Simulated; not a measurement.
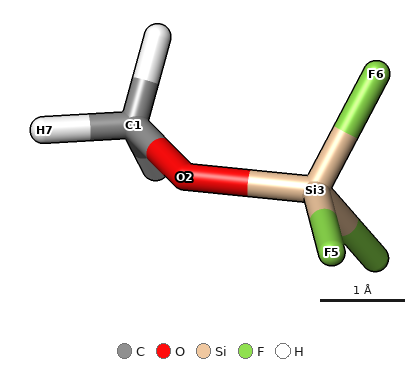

The structure as given in the input (stick view, seen at a tilt; atoms are numbered from 1 in the order of the input). Bond lengths as drawn: C–H 1.09 Å, C–O 1.42 Å, F–Si 1.57 Å and O–Si 1.60 Å.

**Molecular dynamics of CH3F3OSi (part 1 of 2)**

CH3F3OSi, computed with RKS BLYP/6-31G*.

The geometry comes from this level: PBE0-D4/def2-TZVP. Figures and captions count atoms from 1; the log counts them from 0 in places.

The input:
```yaml
crystal:
  periodic: [false, false, false]
  atoms:
    - {symbol: C, position_ang: [0.213319, -1.132090, 0.801293]}
    - {symbol: O, position_ang: [0.732731, -0.145525, -0.073242]}
    - {symbol: Si, position_ang: [-0.076173, 1.039994, -0.772130]}
    - {symbol: F, position_ang: [-1.227950, 0.506993, -1.702391]}
    - {symbol: F, position_ang: [0.924501, 1.873553, -1.641487]}
    - {symbol: F, position_ang: [-0.751167, 1.998593, 0.277445]}
    - {symbol: H, position_ang: [1.039137, -1.777566, 1.098204]}
    - {symbol: H, position_ang: [-0.547468, -1.736229, 0.300478]}
    - {symbol: H, position_ang: [-0.218431, -0.674026, 1.694829]}
basis:
  gaussian: {orbitals: "6-31G*"}
hamiltonian: {xc: {name: BLYP}}
md: {timestep: 2 fs, n_steps: 30, ensemble: nvt_nose_hoover, temperature: 500, initial_velocities: maxwell_boltzmann, seed: 667}
```

Run on 4 threads of Intel Xeon @ 2.80GHz, 23 GiB of memory available, shared host.

Run as:
```bash
dft run in.yaml --threads 4 --pin off --events-out ev --progress --plain --max-ram 10444MiB
```

Log:
```
Functional definition: BLYP
  name "BLYP"
  cite "Becke, Phys. Rev. A 38, 3098 (1988) doi:10.1103/PhysRevA.38.3098"
  cite "Lee, Yang & Parr, Phys. Rev. B 37, 785 (1988) doi:10.1103/PhysRevB.37.785"
  parameter beta = 0.0042
  parameter a = 0.04918
  parameter b = 0.132
  parameter c = 0.2533
  parameter d = 0.349
  exchange = b88_x(beta = beta)
  correlation = lyp_c(a = a, b = b, c = c, d = d)
1020 factors; their error is unknown
mean field evaluation 1: about -19155.7439 eV, gradient 7.4e1 eV
mean field evaluation 2: about -19135.6448 eV, gradient 1.3e2 eV
mean field evaluation 4: about -19164.6874 eV, gradient 6.7e0 eV
mean field evaluation 8: about -19164.6840 eV, gradient 1.9e-1 eV
mean field -19164.68405597 eV, -704.2891487675 hartree, gradient 6.7e-5 eV, S^2 0.000000; 0 other end points of the search recorded, 0 dependent functions left out
the calculation of the forces begins
reference -19164.68435340 eV, -704.2891596980 hartree; 29, 29 occupied and 71, 71 virtual orbitals, 1020 factors
md step     0: t =     0.00 fs  T =   500.0 K  F+E_penalty+E_count = -19164.68405597 eV  E_kin = 0.452410 eV  conserved = -19164.23164597 eV  (25 SCF iters)
these checks for a lower state are left out or cut short: starts, cluster_reference, orbital_swaps, neighbouring_geometries, increment
1020 factors; their error is unknown
mean field evaluation 16: about -19164.6089 eV, gradient 3.3e0 eV
mean field -19164.57545873 eV, -704.2851578926 hartree, gradient 1.5e-5 eV, S^2 0.000000; 0 other end points of the search recorded, 0 dependent functions left out
the calculation of the forces begins
reference -19164.57575465 eV, -704.2851687673 hartree; 29, 29 occupied and 71, 71 virtual orbitals, 1020 factors
md step     1: t =     2.00 fs  T =   391.6 K  F+E_penalty+E_count = -19164.57545873 eV  E_kin = 0.354332 eV  conserved = -19164.22113429 eV  (30 SCF iters)
[... from here on the SCF iterations and repeated set-up lines of each step are left out, up to the last step ...]
md step     2: t =     4.00 fs  T =   259.1 K  F+E_penalty+E_count = -19164.45584750 eV  E_kin = 0.234399 eV  conserved = -19164.22151063 eV  (30 SCF iters)
md step     3: t =     6.00 fs  T =   161.4 K  F+E_penalty+E_count = -19164.35939036 eV  E_kin = 0.146000 eV  conserved = -19164.21355815 eV  (30 SCF iters)
md step     4: t =     8.00 fs  T =   186.7 K  F+E_penalty+E_count = -19164.38305649 eV  E_kin = 0.168905 eV  conserved = -19164.21449273 eV  (29 SCF iters)
md step     5: t =    10.00 fs  T =   322.2 K  F+E_penalty+E_count = -19164.51465726 eV  E_kin = 0.291498 eV  conserved = -19164.22387001 eV  (30 SCF iters)
md step     6: t =    12.00 fs  T =   447.1 K  F+E_penalty+E_count = -19164.62601695 eV  E_kin = 0.404501 eV  conserved = -19164.22287946 eV  (30 SCF iters)
md step     7: t =    14.00 fs  T =   519.9 K  F+E_penalty+E_count = -19164.69716005 eV  E_kin = 0.470458 eV  conserved = -19164.22892697 eV  (29 SCF iters)
md step     8: t =    16.00 fs  T =   494.6 K  F+E_penalty+E_count = -19164.66872185 eV  E_kin = 0.447545 eV  conserved = -19164.22430225 eV  (30 SCF iters)
md step     9: t =    18.00 fs  T =   416.4 K  F+E_penalty+E_count = -19164.59262440 eV  E_kin = 0.376796 eV  conserved = -19164.21977215 eV  (29 SCF iters)
md step    10: t =    20.00 fs  T =   345.8 K  F+E_penalty+E_count = -19164.53179459 eV  E_kin = 0.312899 eV  conserved = -19164.22357161 eV  (30 SCF iters)
md step    11: t =    22.00 fs  T =   254.2 K  F+E_penalty+E_count = -19164.44309102 eV  E_kin = 0.230043 eV  conserved = -19164.21836819 eV  (30 SCF iters)
md step    12: t =    24.00 fs  T =   200.1 K  F+E_penalty+E_count = -19164.39484656 eV  E_kin = 0.181021 eV  conserved = -19164.21971501 eV  (30 SCF iters)
md step    13: t =    26.00 fs  T =   181.9 K  F+E_penalty+E_count = -19164.37898280 eV  E_kin = 0.164568 eV  conserved = -19164.22086865 eV  (30 SCF iters)
md step    14: t =    28.00 fs  T =   183.4 K  F+E_penalty+E_count = -19164.37492100 eV  E_kin = 0.165984 eV  conserved = -19164.21601759 eV  (30 SCF iters)
md step    15: t =    30.00 fs  T =   248.8 K  F+E_penalty+E_count = -19164.43974790 eV  E_kin = 0.225154 eV  conserved = -19164.22252066 eV  (30 SCF iters)
md step    16: t =    32.00 fs  T =   295.9 K  F+E_penalty+E_count = -19164.48305347 eV  E_kin = 0.267751 eV  conserved = -19164.22439922 eV  (28 SCF iters)
md step    17: t =    34.00 fs  T =   304.9 K  F+E_penalty+E_count = -19164.48480092 eV  E_kin = 0.275853 eV  conserved = -19164.21943193 eV  (30 SCF iters)
md step    18: t =    36.00 fs  T =   307.2 K  F+E_penalty+E_count = -19164.48951186 eV  E_kin = 0.277933 eV  conserved = -19164.22357249 eV  (30 SCF iters)
md step    19: t =    38.00 fs  T =   292.2 K  F+E_penalty+E_count = -19164.46618744 eV  E_kin = 0.264426 eV  conserved = -19164.21532762 eV  (28 SCF iters)
md step    20: t =    40.00 fs  T =   344.2 K  F+E_penalty+E_count = -19164.51603840 eV  E_kin = 0.311397 eV  conserved = -19164.21998273 eV  (30 SCF iters)
md step    21: t =    42.00 fs  T =   406.9 K  F+E_penalty+E_count = -19164.57611432 eV  E_kin = 0.368130 eV  conserved = -19164.22551972 eV  (30 SCF iters)
md step    22: t =    44.00 fs  T =   430.1 K  F+E_penalty+E_count = -19164.58811813 eV  E_kin = 0.389125 eV  conserved = -19164.21905105 eV  (29 SCF iters)
md step    23: t =    46.00 fs  T =   435.3 K  F+E_penalty+E_count = -19164.59951625 eV  E_kin = 0.393876 eV  conserved = -19164.22837055 eV  (29 SCF iters)
md step    24: t =    48.00 fs  T =   360.6 K  F+E_penalty+E_count = -19164.51972237 eV  E_kin = 0.326322 eV  conserved = -19164.21865012 eV  (29 SCF iters)
md step    25: t =    50.00 fs  T =   302.1 K  F+E_penalty+E_count = -19164.46423697 eV  E_kin = 0.273310 eV  conserved = -19164.21835673 eV  (29 SCF iters)
md step    26: t =    52.00 fs  T =   279.1 K  F+E_penalty+E_count = -19164.44589824 eV  E_kin = 0.252516 eV  conserved = -19164.22282177 eV  (29 SCF iters)
md step    27: t =    54.00 fs  T =   266.9 K  F+E_penalty+E_count = -19164.42440219 eV  E_kin = 0.241541 eV  conserved = -19164.21429344 eV  (30 SCF iters)
md step    28: t =    56.00 fs  T =   313.6 K  F+E_penalty+E_count = -19164.47612131 eV  E_kin = 0.283760 eV  conserved = -19164.22602707 eV  (29 SCF iters)
md step    29: t =    58.00 fs  T =   325.5 K  F+E_penalty+E_count = -19164.47920588 eV  E_kin = 0.294476 eV  conserved = -19164.22096381 eV  (29 SCF iters)
these checks for a lower state are left out or cut short: starts, cluster_reference, orbital_swaps, neighbouring_geometries, increment
1020 factors; their error is unknown
mean field -19164.48053031 eV, -704.2816693376 hartree, gradient 1.7e-5 eV, S^2 0.000000; 0 other end points of the search recorded, 0 dependent functions left out
the calculation of the forces begins
reference -19164.48082929 eV, -704.2816803246 hartree; 29, 29 occupied and 71, 71 virtual orbitals, 1020 factors
1020 factors; their error is unknown
mean field evaluation 256: about -19164.4805 eV, gradient 1.7e-1 eV
mean field -19164.48053031 eV, -704.2816693376 hartree, gradient 1.6e-5 eV, S^2 0.000000; 1 other end points of the search recorded, 0 dependent functions left out
the calculation of the forces begins
reference -19164.48082929 eV, -704.2816803246 hartree; 29, 29 occupied and 71, 71 virtual orbitals, 1020 factors
md step    30: t =    60.00 fs  T =   334.5 K  F+E_penalty+E_count = -19164.48053031 eV  E_kin = 0.302642 eV  conserved = -19164.21688048 eV  (28 SCF iters)
```

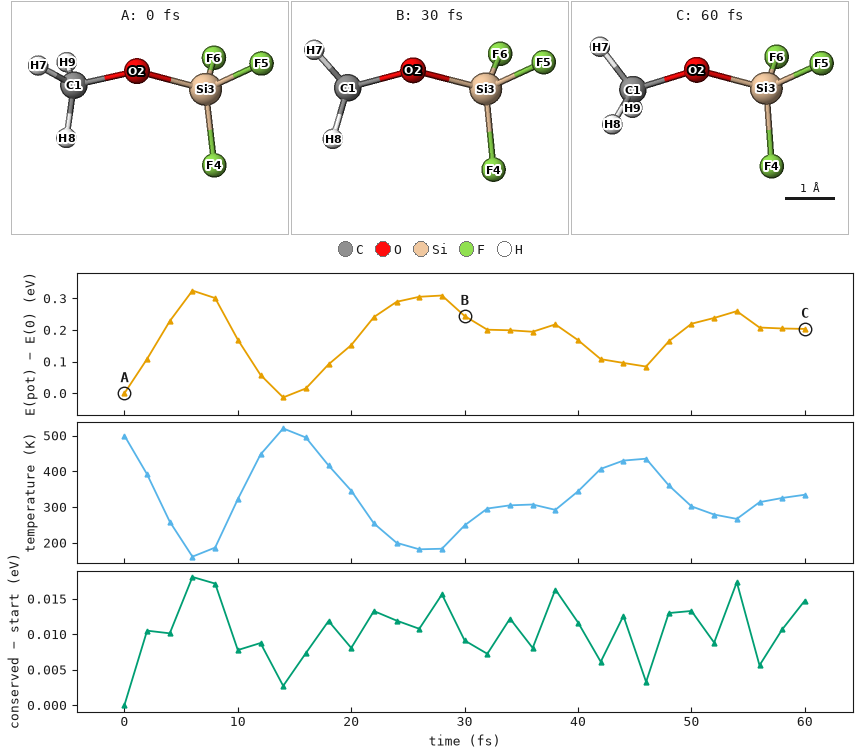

Frames of the molecular dynamics (ball-and-stick, seen at a tilt) above the curves, on which the letters mark them. The trajectory kept here has 31 frames over 60 fs. The temperature starts at 500 K, ranges from 161 to 520 K and averages 328 K over the second half. The potential energy ends 0.204 eV above its first value. The conserved quantity stays within 0.018 eV. After an unweighted best fit of the last frame on the first, the root-mean-square displacement is 0.46 Å, and H8 has moved furthest (0.77 Å).

```
Total energy: -19164.48082929 eV, -704.2816803246 hartree
Atom 0 at     0.236711    -1.227555     0.706832 Å, force    -0.380068    -1.320292     0.612021 eV/Å
Atom 1 at     0.673012    -0.106505    -0.004736 Å, force     2.072868    -0.735145     0.132180 eV/Å
Atom 2 at    -0.045440     1.052795    -0.780316 Å, force    -3.236073     0.509924     0.881790 eV/Å
Atom 3 at    -1.277196     0.477115    -1.648493 Å, force     0.254457     0.120616    -0.148386 eV/Å
Atom 4 at     0.937057     1.856319    -1.661775 Å, force     1.428991     0.979974    -1.284190 eV/Å
Atom 5 at    -0.733250     2.074980     0.273947 Å, force     0.240154    -0.104849    -0.321772 eV/Å
Atom 6 at     0.853822    -1.356350     1.613686 Å, force     0.130316     0.158757    -0.042959 eV/Å
Atom 7 at     0.382855    -2.197397     0.108871 Å, force    -0.620227     1.144824     0.454095 eV/Å
Atom 8 at    -0.796774    -1.024312     1.069747 Å, force     0.109582    -0.753808    -0.282779 eV/Å
Dipole moment:     0.077402    -0.419912     0.218997 e Å
```

Trajectory as extended XYZ (Å, eV, eV/Å), 31 frames, from step=0 to step=30:
```
9
Properties=species:S:1:pos:R:3:forces:R:3 step=0 time_fs=0.0 energy=-19164.68406 temperature=500.0
C     0.2133   -1.1321    0.8013   -0.1270  -0.2815   0.2451
O     0.7327   -0.1455   -0.0732    1.0080  -0.3818   0.0417
Si   -0.0762    1.0400   -0.7721   -0.1051  -0.0158   0.0372
F    -1.2280    0.5070   -1.7024   -0.9607  -0.4780  -0.7982
F     0.9245    1.8736   -1.6415    0.9059   0.6946  -0.7416
F    -0.7512    1.9986    0.2774   -0.5487   0.8094   0.9113
H     1.0391   -1.7776    1.0982    0.2553  -0.2476   0.1281
H    -0.5475   -1.7362    0.3005   -0.2692  -0.2279  -0.1457
H    -0.2184   -0.6740    1.6948   -0.1585   0.1287   0.3221
9
Properties=species:S:1:pos:R:3:forces:R:3 step=1 time_fs=2.0 energy=-19164.57546 temperature=391.6
C     0.2085   -1.1488    0.7966    0.9506   0.9454   0.9880
O     0.7299   -0.1336   -0.0836    1.0069  -1.6289   0.7160
Si   -0.0833    1.0327   -0.7610    0.5741   0.7729  -0.9869
F    -1.2186    0.5094   -1.6966   -1.4075  -0.6797  -1.0908
F     0.9219    1.8774   -1.6411    0.5818   0.4126  -0.4555
F    -0.7422    2.0015    0.2640   -0.9043   1.2287   1.4536
H     1.0873   -1.7269    1.1232   -0.2923  -0.2145   0.0291
H    -0.5463   -1.7528    0.3483   -0.6379  -0.8539  -0.8822
H    -0.2637   -0.6672    1.6678    0.1285   0.0176   0.2287
9
Properties=species:S:1:pos:R:3:forces:R:3 step=2 time_fs=4.0 energy=-19164.45585 temperature=259.1
C     0.2067   -1.1624    0.7950    0.5367   1.0045   0.9267
O     0.7296   -0.1255   -0.0922    1.0618  -2.6229   1.2588
Si   -0.0896    1.0264   -0.7511    1.0675   1.4491  -1.8485
F    -1.2122    0.5104   -1.6931   -1.7137  -0.8189  -1.2837
F     0.9205    1.8821   -1.6416    0.2835   0.1415  -0.1856
F    -0.7351    2.0069    0.2535   -1.1629   1.5348   1.8530
H     1.1243   -1.6845    1.1492   -0.7556  -0.2039  -0.0882
H    -0.5696   -1.8021    0.3623    0.2869  -0.3070  -0.6212
H    -0.3041   -0.6596    1.6494    0.3958  -0.1772  -0.0113
9
Properties=species:S:1:pos:R:3:forces:R:3 step=3 time_fs=6.0 energy=-19164.35939 temperature=161.4
C     0.2066   -1.1729    0.7965   -0.3259   0.7377   0.3542
O     0.7318   -0.1238   -0.0977    1.0646  -3.1070   1.5357
Si   -0.0944    1.0221   -0.7439    1.3818   1.8423  -2.3612
F    -1.2092    0.5097   -1.6922   -1.8387  -0.8731  -1.3404
F     0.9196    1.8871   -1.6424    0.0554  -0.0780   0.0248
F    -0.7304    2.0154    0.2468   -1.2788   1.6488   2.0346
H     1.1324   -1.6498    1.1719   -0.6485  -0.3947  -0.0464
H    -0.5819   -1.8632    0.3526    1.1871   0.4701  -0.1499
H    -0.3294   -0.6589    1.6307    0.4031  -0.2462  -0.0516
9
Properties=species:S:1:pos:R:3:forces:R:3 step=4 time_fs=8.0 energy=-19164.38306 temperature=186.7
C     0.2055   -1.1809    0.7990   -0.5588   0.7136  -0.2389
O     0.7366   -0.1296   -0.0996    0.9089  -2.9889   1.4954
Si   -0.0973    1.0204   -0.7398    1.5505   1.8778  -2.4415
F    -1.2100    0.5073   -1.6940   -1.7715  -0.8348  -1.2471
F     0.9189    1.8919   -1.6433   -0.0855  -0.2281   0.1573
F    -0.7282    2.0273    0.2442   -1.2347   1.5287   1.9671
H     1.1157   -1.6303    1.1928   -0.1067  -0.6365   0.1397
H    -0.5487   -1.9063    0.3371    1.1824   0.6830  -0.0138
H    -0.3392   -0.6675    1.6099    0.1154  -0.1147   0.1817
9
Properties=species:S:1:pos:R:3:forces:R:3 step=5 time_fs=10.0 energy=-19164.51466 temperature=322.2
C     0.2026   -1.1867    0.8008    0.2493   0.9402  -0.2630
O     0.7436   -0.1426   -0.0978    0.6037  -2.3567   1.2029
Si   -0.0981    1.0212   -0.7391    1.5617   1.6016  -2.1334
F    -1.2143    0.5031   -1.6983   -1.5249  -0.7105  -1.0143
F     0.9180    1.8963   -1.6438   -0.1372  -0.3067   0.2098
F    -0.7285    2.0423    0.2456   -1.0447   1.1877   1.6727
H     1.0948   -1.6351    1.2191    0.2024  -0.5917   0.2258
H    -0.4702   -1.9232    0.3210    0.3355   0.1978  -0.3033
H    -0.3446   -0.6806    1.5962   -0.2458   0.0382   0.4028
9
Properties=species:S:1:pos:R:3:forces:R:3 step=6 time_fs=12.0 energy=-19164.62602 temperature=447.1
C     0.2005   -1.1895    0.8018    1.3755   1.1366   0.4748
O     0.7520   -0.1613   -0.0932    0.2578  -1.3884   0.7882
Si   -0.0968    1.0242   -0.7414    1.3710   1.1342  -1.5672
F    -1.2218    0.4976   -1.7047   -1.1326  -0.5178  -0.6749
F     0.9168    1.9000   -1.6439   -0.1048  -0.3188   0.1883
F    -0.7310    2.0597    0.2504   -0.7490   0.6884   1.2171
H     1.0817   -1.6626    1.2541   -0.0200  -0.1638   0.0622
H    -0.3788   -1.9326    0.2934   -0.6479  -0.5091  -0.6931
H    -0.3594   -0.6922    1.5978   -0.3501  -0.0614   0.2048
9
Properties=species:S:1:pos:R:3:forces:R:3 step=7 time_fs=14.0 energy=-19164.69716 temperature=519.9
C     0.2029   -1.1886    0.8043    1.1892   0.1722   0.5978
O     0.7611   -0.1834   -0.0866   -0.0171  -0.2526   0.3591
Si   -0.0936    1.0288   -0.7458    0.9668   0.5957  -0.8858
F    -1.2315    0.4909   -1.7125   -0.6474  -0.2828  -0.2771
F     0.9154    1.9032   -1.6436    0.0009  -0.2722   0.1026
F    -0.7350    2.0785    0.2577   -0.4020   0.1197   0.6847
H     1.0678   -1.6964    1.2914   -0.2433   0.2838  -0.1324
H    -0.3121   -1.9615    0.2391   -0.6307  -0.0846  -0.1913
H    -0.3877   -0.7062    1.6073   -0.2164  -0.2791  -0.2577
9
Properties=species:S:1:pos:R:3:forces:R:3 step=8 time_fs=16.0 energy=-19164.66872 temperature=494.6
C     0.2090   -1.1871    0.8087    0.2938  -1.1712  -0.0002
O     0.7701   -0.2061   -0.0792   -0.1861   0.8846  -0.0506
Si   -0.0890    1.0343   -0.7514    0.4086   0.0612  -0.1952
F    -1.2426    0.4837   -1.7208   -0.1369  -0.0345   0.1241
F     0.9140    1.9057   -1.6431    0.1600  -0.1772  -0.0322
F    -0.7398    2.0976    0.2664   -0.0567  -0.4328   0.1532
H     1.0445   -1.7193    1.3238   -0.1246   0.4611  -0.1615
H    -0.2695   -1.9937    0.1775   -0.2726   0.7246   0.7002
H    -0.4243   -0.7309    1.6069   -0.0855  -0.3157  -0.5378
9
Properties=species:S:1:pos:R:3:forces:R:3 step=9 time_fs=18.0 energy=-19164.59262 temperature=416.4
C     0.2161   -1.1894    0.8131   -0.4446  -1.7032  -0.5284
O     0.7787   -0.2267   -0.0719   -0.2682   1.8843  -0.4355
Si   -0.0839    1.0398   -0.7573   -0.1946  -0.4271   0.4367
F    -1.2540    0.4764   -1.7289    0.3354   0.2006   0.4829
F     0.9130    1.9079   -1.6426    0.3402  -0.0528  -0.1917
F    -0.7448    2.1158    0.2754    0.2473  -0.9093  -0.3219
H     1.0165   -1.7247    1.3499    0.2792   0.3418   0.0094
H    -0.2374   -1.9981    0.1426   -0.2161   0.7899   1.0221
H    -0.4641   -0.7677    1.5859   -0.0787  -0.1242  -0.4736
```
